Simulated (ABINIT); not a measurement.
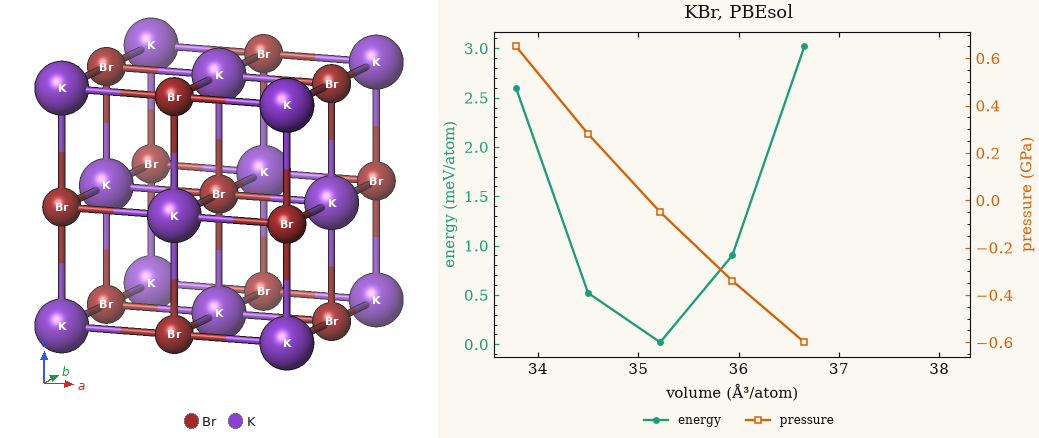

The figure shows the energy and pressure against volume for KBr, space group Fm-3m (No. 225). The conventional cell is drawn beside the plot.

Cell as given: a = 4.667 Å, b = 4.667 Å, c = 4.667 Å, α = 60.00°, β = 60.00°, γ = 60.00°; 2 atoms.

Method: plane-wave DFT, no spin polarisation; energies at scaled volumes of the given cell, shape and fractions fixed, counted from the fit's minimum, third-order Birch-Murnaghan fit (ABINIT 10.8.3). Level: PBEsol.

- k mesh: 7×7×7
- occupations: Fermi–Dirac
- smearing width: 0.05 eV
- potentials: PseudoDojo NC SR PBEsol v0.4.1 standard
- wave cutoff: 1007 eV

The points at volume 37.37 Å³/atom and 38.09 Å³/atom are left out of the plot. What values does the calculation give there?

```json
{"volume (Å³/atom)": "37.37", "energy (meV/atom)": "6.22", "pressure (GPa)": "-0.83"}
{"volume (Å³/atom)": "38.09", "energy (meV/atom)": "10.38", "pressure (GPa)": "-1.03"}
```

Note: pressures at fixed basis lie under the slope of the energies.

The PBEsol equation of state behind this (2 atoms in its input) took 2 min on 4 MPI ranks of Intel Xeon Platinum 8259CL (Skylake/Cascade Lake). The command was `mpirun --bind-to none -np 4 abinit run.abi > log 2>&1`. The host was shared with other jobs, which can slow a run.
